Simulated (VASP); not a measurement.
# Electron bands of Cs₂SnI₆, by element

Cs₂SnI₆ in the cubic space group Fm3̄m; a = 11.628 Å. A PBE calculation with spin–orbit coupling by VASP (3 × 3 × 3 k-points). The size of the dots shows how much of each state lies on each element, as shares of the weight projected on atoms.

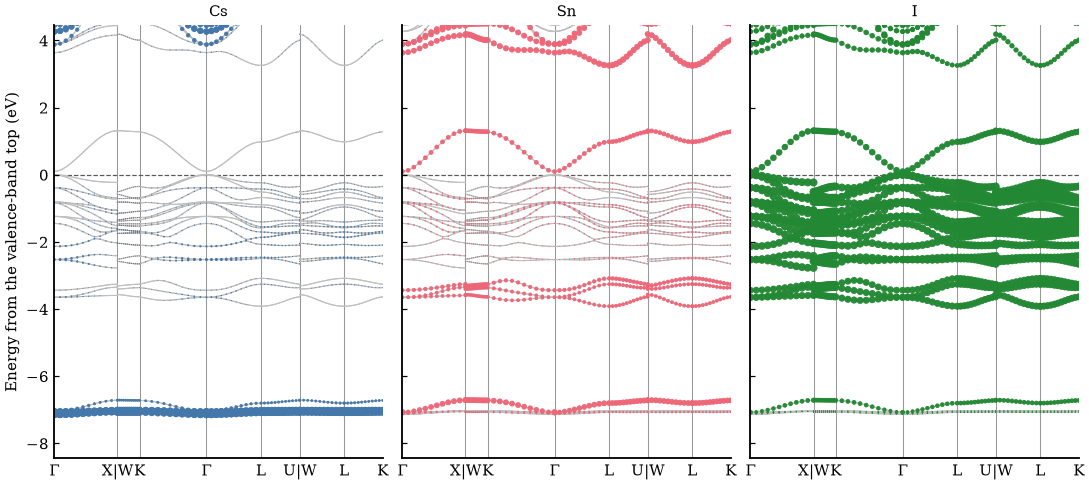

At the valence-band top, at Γ, nearly all of the weight lies on I. At the conduction-band bottom, at Γ, 66 % of the weight lies on I and 34 % on Sn. Both band edges lie at Γ on this path. The smallest gap on the path, 0.10 eV, is a vertical one to within 0.01 eV.

Run time: 5.5 min on 8 MPI ranks of Intel Xeon 6975P-C (Granite Rapids), shared host (VASP, SCF and bands, PBE, spin-orbit, Cs2SnI6, 9 atoms, k-mesh 3×3×3, cutoff 400 eV).
